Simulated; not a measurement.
# Preparing K4BeP2 (R-3m) as a host crystal, part 3 of 3

Before any defect goes in: K4BeP2 (R-3m) at rest, and how it screens a charge.

Plane-wave PAW DFT, PBEsol; relaxation of the host's cell and atoms; PAW set soft_1 (the session's first sound run).

So far. Step 3 (Dielectric tensors of the host): The principal values of the electronic dielectric tensor are 4.12, 4.12 and 5.00. The principal values of the static dielectric tensor are 7.22, 7.22 and 11.02.

**7. Defect free supercell relaxed from displaced atoms**

This step: plane-wave PAW DFT, PBEsol; relaxation of the defect-free supercell from random displacements, a test of the host's stability; PAW set soft_1.

Input file pristine.rattled/input.yaml:

```yaml
crystal:
  lattice:
    - [-5.5088464794, 9.5416019935, -1.9e-08]
    - [-11.0176929588, 0.0, 0.0]
    - [-2.7544232397, 1.5902670155, 8.3314558504]
  atoms:
    - { symbol: K, position: [0.1885675086, 0.1885675086, 0.8685949488] }
    - { symbol: K, position: [0.3114324914, 0.3114324914, 0.1314050512] }
    - { symbol: K, position: [0.1043226158, 0.1043226158, 0.3740643056] }
    - { symbol: K, position: [0.3956773842, 0.3956773842, 0.6259356944] }
    - { symbol: Be, position: [0.0, 0.0, 0.0] }
    - { symbol: P, position: [0.0397751487, 0.0397751487, 0.7613491077] }
    - { symbol: P, position: [0.4602248513, 0.4602248513, 0.2386508923] }
    - { symbol: K, position: [0.1885675086, 0.6885675086, 0.8685949488] }
    - { symbol: K, position: [0.3114324914, 0.8114324914, 0.1314050512] }
    - { symbol: K, position: [0.1043226158, 0.6043226158, 0.3740643056] }
    - { symbol: K, position: [0.3956773842, 0.8956773842, 0.6259356944] }
    - { symbol: Be, position: [0.0, 0.5, 0.0] }
    - { symbol: P, position: [0.0397751487, 0.5397751487, 0.7613491077] }
    - { symbol: P, position: [0.4602248513, 0.9602248513, 0.2386508923] }
    - { symbol: K, position: [0.6885675086, 0.1885675086, 0.8685949488] }
    - { symbol: K, position: [0.8114324914, 0.3114324914, 0.1314050512] }
    - { symbol: K, position: [0.6043226158, 0.1043226158, 0.3740643056] }
    - { symbol: K, position: [0.8956773842, 0.3956773842, 0.6259356944] }
    - { symbol: Be, position: [0.5, 0.0, 0.0] }
    - { symbol: P, position: [0.5397751487, 0.0397751487, 0.7613491077] }
    - { symbol: P, position: [0.9602248513, 0.4602248513, 0.2386508923] }
    - { symbol: K, position: [0.6885675086, 0.6885675086, 0.8685949488] }
    - { symbol: K, position: [0.8114324914, 0.8114324914, 0.1314050512] }
    - { symbol: K, position: [0.6043226158, 0.6043226158, 0.3740643056] }
    - { symbol: K, position: [0.8956773842, 0.8956773842, 0.6259356944] }
    - { symbol: Be, position: [0.5, 0.5, 0.0] }
    - { symbol: P, position: [0.5397751487, 0.5397751487, 0.7613491077] }
    - { symbol: P, position: [0.9602248513, 0.9602248513, 0.2386508923] }
basis:
  ecutwfc: 420
  xc_grid: 2
hamiltonian:
  xc: pbesol
  pseudopotentials: { kind: paw, paw: { folder: soft_1 }, xc_functional: pbe }
kpoints:
  mp_grid: { grid: [1, 1, 1] }
scf:
  occupations: { method: fermi_dirac, width: 0.01 }
  max_iter: 80
output:
  forces: true
relax:
  f_tol: 0.01
  max_steps: 120
  random_displacement: { amplitude: 0.08, seed: 8695 }
checkpoint:
  write: "../pristine.rattled.run"
  compress: false
  write_wavefunctions: false
  write_every: 100000
```

Command:

```bash
$ dft run input.yaml --threads 4 --pin off --max-ram 15073MiB --backend cpu --events-out ev --progress --plain --runs-dir out
```

Numbers of over 12 decimals in the logs are rounded to 6 here.

The program printed:

```text
[...]
Crystal: 28 atoms, lattice volume = 875.856 Å³
Basis set: ecut = 420 eV, 17129 PW (Γ), exchange–correlation on 150×150×120 points (8 copies of the dense FFT grid, shifted against one another)
Bands: 124, of which v1, the nominal top of the filled ones, is band 96 counted from 1 (95 counted from 0)
Symmetry: 1 space group operations
k-points: 1
[...]
SCF iter   1: F=—  HF=-30549.662233 eV  |F-HF|=—  |Δ(HF+E_count)|=         —  Δρ=2.15e-2  dr2=9.94e0  ethr=3.10e-3  ⟨swp⟩=12.0  Hψ=701  notcnv=0  defer=3
[...]
SCF iter   9: F=-30547.026330 eV  HF=-30547.026330 eV  |F-HF|=5.85e-7  |Δ(HF+E_count)|=   2.64e-5  Δρ=7.25e-6  dr2=1.16e-6  ethr=1.30e-9  ⟨swp⟩=5.0  Hψ=376  notcnv=0
SCF 1 converged in 9 iterations: F = -30547.026330 eV  dr2 = 1.16e-6
[...]
relax step   1: F+E_penalty+E_count = -30547.02633042 eV  Δ(F+E_penalty+E_count) = +0.000e0 eV  max|allowed force component| = 1.776e0 eV/Å  Δτ_max = 0.0000 Å  (9 SCF iters, dr2 threshold 2.50e-6 eV, accepted)
[...]
relax step   2: F+E_penalty+E_count = -30547.35703155 eV  Δ(F+E_penalty+E_count) = -3.307e-1 eV  max|allowed force component| = 8.167e-1 eV/Å  Δτ_max = 0.1195 Å  (5 SCF iters, dr2 threshold 1.00e-4 eV, accepted)
relax step   3: F+E_penalty+E_count = -30547.42660080 eV  Δ(F+E_penalty+E_count) = -6.957e-2 eV  max|allowed force component| = 2.483e-1 eV/Å  Δτ_max = 0.2000 Å  (5 SCF iters, dr2 threshold 4.17e-5 eV, accepted)
relax step   4: F+E_penalty+E_count = -30547.45513395 eV  Δ(F+E_penalty+E_count) = -2.853e-2 eV  max|allowed force component| = 3.590e-2 eV/Å  Δτ_max = 0.0716 Å  (6 SCF iters, dr2 threshold 5.70e-6 eV, accepted)
relax step   5: F+E_penalty+E_count = -30547.45621376 eV  Δ(F+E_penalty+E_count) = -1.080e-3 eV  max|allowed force component| = 1.627e-2 eV/Å  Δτ_max = 0.0151 Å  (6 SCF iters, accepted)
SCF iter   1: F=—  HF=-30547.455733 eV  |F-HF|=—  |Δ(HF+E_count)|=         —  Δρ=8.67e-5  dr2=1.01e-4  ethr=6.76e-7  ⟨swp⟩=3.0  Hψ=260  notcnv=0  defer=24
[...]
SCF iter   5: F=-30547.456394 eV  HF=-30547.456394 eV  |F-HF|=1.27e-8  |Δ(HF+E_count)|=   5.02e-8  Δρ=1.28e-6  dr2=2.46e-8  ethr=5.21e-11  ⟨swp⟩=5.0  Hψ=373  notcnv=0
SCF 6 converged in 5 iterations: F = -30547.456394 eV  dr2 = 2.46e-8
relax step   6: F+E_penalty+E_count = -30547.45639410 eV  Δ(F+E_penalty+E_count) = -1.803e-4 eV  max|allowed force component| = 3.136e-3 eV/Å  Δτ_max = 0.0042 Å  (5 SCF iters, accepted)
SCF converged after 5 iterations
Free energy (F): -30547.456394 eV
[...]
Internal energy: -30547.456394 eV  (E = F + TS)
E sigma→0 (E₀):  -30547.456394 eV
Fermi energy:    4.054981 eV
[...]
--- Forces (eV/Å), atoms counted from 1 ---
  atom   1  K      0.00001836     0.00217680    -0.00136563
  atom   2  K      0.00076492     0.00016504    -0.00008200
  atom   3  K      0.00046613     0.00027688    -0.00126696
  atom   4  K     -0.00124721     0.00125787     0.00033808
  atom   5  Be    -0.00033937    -0.00191767     0.00112117
  atom   6  P      0.00010244    -0.00063685    -0.00235872
  atom   7  P      0.00126920     0.00113524     0.00161931
  atom   8  K     -0.00104725     0.00122366     0.00023231
  atom   9  K      0.00079400    -0.00008745     0.00179133
  atom  10  K      0.00127145    -0.00125570    -0.00065347
  atom  11  K      0.00081829    -0.00070118     0.00057791
  atom  12  Be     0.00040925     0.00091583     0.00087044
  atom  13  P      0.00109700    -0.00051127     0.00126991
  atom  14  P     -0.00053923    -0.00077639     0.00019867
  atom  15  K     -0.00084594     0.00016603     0.00095047
  atom  16  K      0.00163589    -0.00076360     0.00059955
  atom  17  K      0.00091537     0.00026216    -0.00044905
  atom  18  K      0.00064462     0.00007343     0.00118129
  atom  19  Be     0.00103299    -0.00103544     0.00046627
  atom  20  P      0.00018808     0.00198760     0.00023130
  atom  21  P     -0.00104115    -0.00118805     0.00115147
  atom  22  K     -0.00083434    -0.00117462    -0.00194570
  atom  23  K     -0.00106216    -0.00100234    -0.00183659
  atom  24  K     -0.00224453     0.00056055    -0.00068430
  atom  25  K     -0.00103256     0.00008447     0.00008888
  atom  26  Be    -0.00181253     0.00093261    -0.00017744
  atom  27  P      0.00086426    -0.00119735    -0.00313636
  atom  28  P     -0.00025431     0.00103144     0.00126601
  max |Σ_I F_I| component: 8.33e-6 eV/Å
--- Relaxed structure (6 steps of the walk, 6 accepted, 0 SCFs on fresh bases) ---
  F+E_penalty+E_count = -30547.45639410 eV   max|allowed force component| = 3.136e-3 eV/Å
  atoms:
    - { symbol: K, position: [0.192809, 0.192489, 0.869876] }
    - { symbol: K, position: [0.307656, 0.306833, 0.129345] }
    - { symbol: K, position: [0.101709, 0.100727, 0.372357] }
    - { symbol: K, position: [0.398813, 0.398271, 0.626499] }
    - { symbol: Be, position: [0.000392, -0.000413, -0.000727] }
    - { symbol: P, position: [0.048775, 0.047834, 0.761619] }
    - { symbol: P, position: [0.452009, 0.451590, 0.237073] }
    - { symbol: K, position: [0.193129, 0.692461, 0.869034] }
    - { symbol: K, position: [0.307737, 0.807137, 0.128428] }
    - { symbol: K, position: [0.101907, 0.601143, 0.372061] }
    - { symbol: K, position: [0.399373, 0.898402, 0.626276] }
    - { symbol: Be, position: [0.000428, 0.499742, -0.000953] }
    - { symbol: P, position: [0.048503, 0.548053, 0.761357] }
    - { symbol: P, position: [0.452340, 0.951189, 0.236926] }
    - { symbol: K, position: [0.693295, 0.192329, 0.868981] }
    - { symbol: K, position: [0.807682, 0.306979, 0.128748] }
    - { symbol: K, position: [0.601641, 0.101200, 0.372105] }
    - { symbol: K, position: [0.899241, 0.398538, 0.626090] }
    - { symbol: Be, position: [0.500453, -0.000310, -0.000755] }
    - { symbol: P, position: [0.548322, 0.048046, 0.761537] }
    - { symbol: P, position: [0.952306, 0.451210, 0.236718] }
    - { symbol: K, position: [0.693071, 0.692274, 0.870056] }
    - { symbol: K, position: [0.807601, 0.806588, 0.130001] }
    - { symbol: K, position: [0.601473, 0.600575, 0.372370] }
    - { symbol: K, position: [0.898850, 0.898313, 0.626424] }
    - { symbol: Be, position: [0.500312, 0.499565, -0.000612] }
    - { symbol: P, position: [0.548773, 0.547785, 0.761750] }
    - { symbol: P, position: [0.952085, 0.951540, 0.236965] }
```

Wall time 9.4 s (4 threads of Arm Neoverse V2, shared host); peak memory 0.72 GiB; 34 s of CPU time.

The steps of the relaxation:

| step | energy less that of the first step (eV) | largest force component (eV/Å) |
| --- | --- | --- |
| 1 | 0.0000 | 1.7756 |
| 2 | -0.3307 | 0.8167 |
| 3 | -0.4003 | 0.2483 |
| 4 | -0.4288 | 0.0359 |
| 5 | -0.4299 | 0.0163 |
| 6 | -0.4301 | 0.0031 |

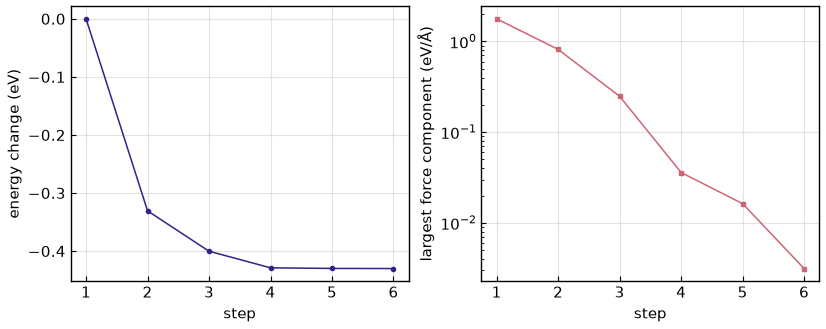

Energy and largest force along the relaxation.

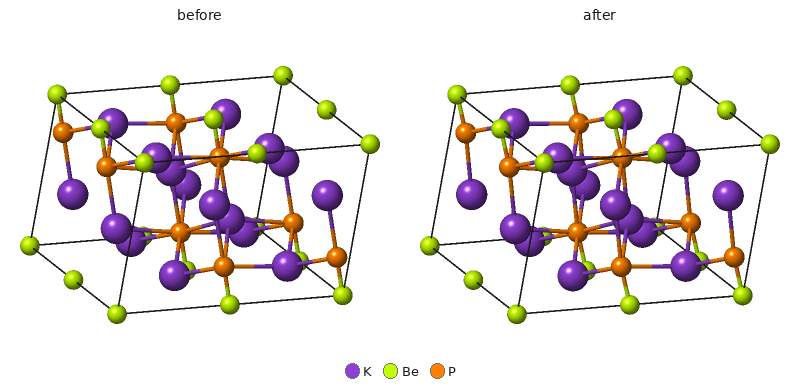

The structure before and after the relaxation, drawn at the same scale. Bonds to atoms that aren't drawn are left out.

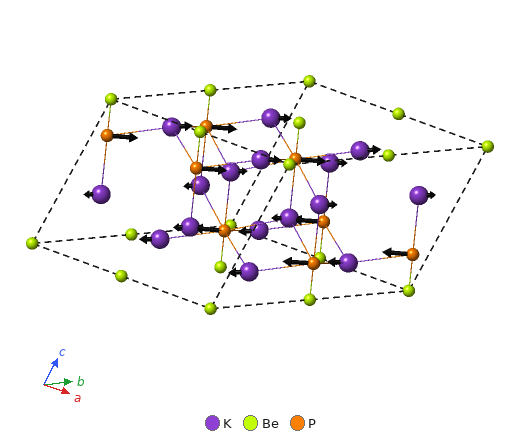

Displacements in the relaxation from the typed sites, exaggerated, the mean shift taken out; the longest in the cell stands for 0.17 Å. Bonds to atoms that aren't drawn are left out. Some periodic images of atoms are drawn too.

The atoms that moved most (Å, from the sites as typed, ahead of the random displacement, the mean shift of all atoms taken out):

| atom | dx | dy | dz | length |
| --- | --- | --- | --- | --- |
| P21 | 0.144 | -0.081 | -0.010 | 0.166 |
| P6 | -0.143 | 0.084 | 0.008 | 0.166 |
| P27 | -0.143 | 0.084 | 0.009 | 0.166 |
| P14 | 0.144 | -0.080 | -0.008 | 0.165 |
| P13 | -0.143 | 0.081 | 0.006 | 0.164 |
| P28 | 0.141 | -0.083 | -0.008 | 0.164 |
| P7 | 0.141 | -0.083 | -0.007 | 0.164 |
| P20 | -0.143 | 0.079 | 0.008 | 0.163 |

Final coordinates:

```xyz
28
Lattice="-5.5088 9.5416 0.0000 -11.0177 0.0000 0.0000 -2.7544 1.5903 8.3315" Properties=species:S:1:pos:R:3 pbc="T T T"
K    -5.5789    3.2230    7.2473
K    -5.4317    3.1412    1.0776
K    -2.6957    1.5626    3.1023
K    -8.3107    4.8016    5.2196
Be    0.0044    0.0026   -0.0061
P    -2.8935    1.6766    6.3454
P    -8.1185    4.6899    1.9752
K   -11.0869    3.2248    7.2403
K   -10.9418    3.1405    1.0700
K    -8.2094    1.5640    3.0998
K   -13.8234    4.8066    5.2178
Be   -5.5057    0.0026   -0.0079
P    -8.4026    1.6736    6.3432
P   -13.6244    4.6928    1.9739
K    -8.3318    7.9971    7.2399
K    -8.1862    7.9113    1.0727
K    -5.4543    6.3324    3.1002
K   -11.0693    9.5758    5.2162
Be   -2.7514    4.7739   -0.0063
P    -5.6476    6.4429    6.3447
P   -10.8694    9.4630    1.9722
K   -13.8418    7.9966    7.2488
K   -13.6938    7.9125    1.0831
K   -10.9560    6.3312    3.1024
K   -16.5744    9.5726    5.2190
Be   -8.2585    4.7728   -0.0051
P   -11.1566    6.4476    6.3465
P   -16.3814    9.4613    1.9743
```

The relaxation ends 15 meV an atom lower than the displaced start, with a largest force component of 0.0031 eV/Å.

**8. Outcome**

```json
{
 "primitive cell vectors, lengths": "8.918, 8.918, 8.918 Å",
 "electronic dielectric constant": "principal values (4.12, 4.12, 5.00)",
 "static dielectric constant": "principal values (7.22, 7.22, 11.02)",
 "gap on the k-mesh of the response run (PBEsol)": "1.17 eV",
 "supercell relaxed in its symmetry less the displaced and relaxed one": "0.000 eV",
 "energy an atom at the zone centre alone less that on the dense mesh": "0.038 eV"
}
```

**Reading.** Step 7: The energy fell by 0.430 eV from the randomly displaced start; against the sites as typed, P21 ends farthest off, by 0.17 Å, once the mean shift is taken out. The displaced cell ends within 0.01 eV of the symmetric one relaxed in its symmetry; both have left the space group of the host as typed, so the structure that they share lies below it at these k-points. The k-mesh can miss the band edges, so this gap is an upper bound at this level. All at zero temperature.

[Logs are printed without paths, hosts, clocks, repeated set-up lines and the standing remarks that a program may print on its own settings, such as how far it seeks lower states.]

[Hosts, paths, dates, database ids (printed as entryN), source tags and the programs' standing remarks are cut or masked in the printed files.]

[Runs of the host that timed out are not shown.]

[For some hosts the program warned that the k-mesh of the response run may be too coarse for force constants and the static dielectric constant; such warnings are not always shown.]

[The program warned that the k-mesh of a response run behind this text may be too coarse: force constants, and the static dielectric constant and all else formed from them, are not shown converged.]
